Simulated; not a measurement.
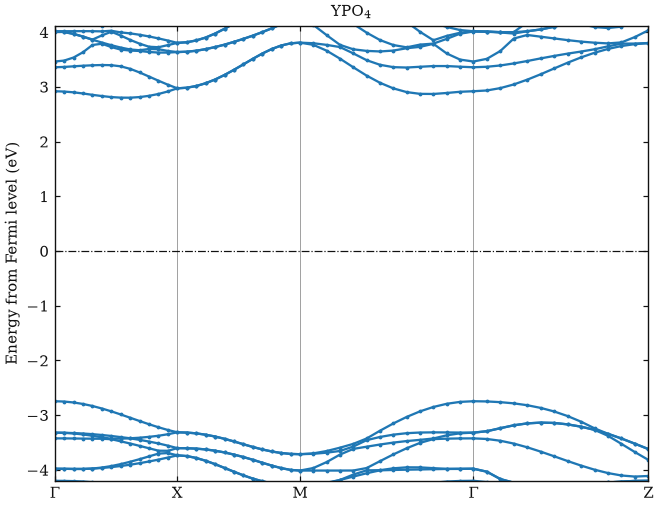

Band structure. Energies are counted from the Fermi level.

Calculation on YPO₄, space group I4_1/amd (No. 141), 12 atoms in the cell, a database entry, rescaled.

Level of theory: DFT with a composed functional (0.29 rPW86 + 0.71 Slater exchange, LYP correlation), PAW plane waves, no spin polarisation, 6×6×5 k mesh, 420 eV cutoff.

### Read off the fundamental gap and say whether it is direct.

The bands leave a gap. The gap along this path is 5.55 eV and indirect, from the valence-band top at Γ to the conduction-band bottom between Γ and X; the smallest direct gap is 5.66 eV, at Γ.

### What are the direct gaps at M, Z and X?

The direct gaps are 7.52 eV at M, 7.42 eV at Z and 6.29 eV at X.

The atoms aren't at rest in this cell (largest force 1.7 eV/Å), so the relaxed material can differ.

Run time: the run behind this (12 atoms in its input) took 2.4 min of wall time on one thread (processor not recorded). The program was a development build.
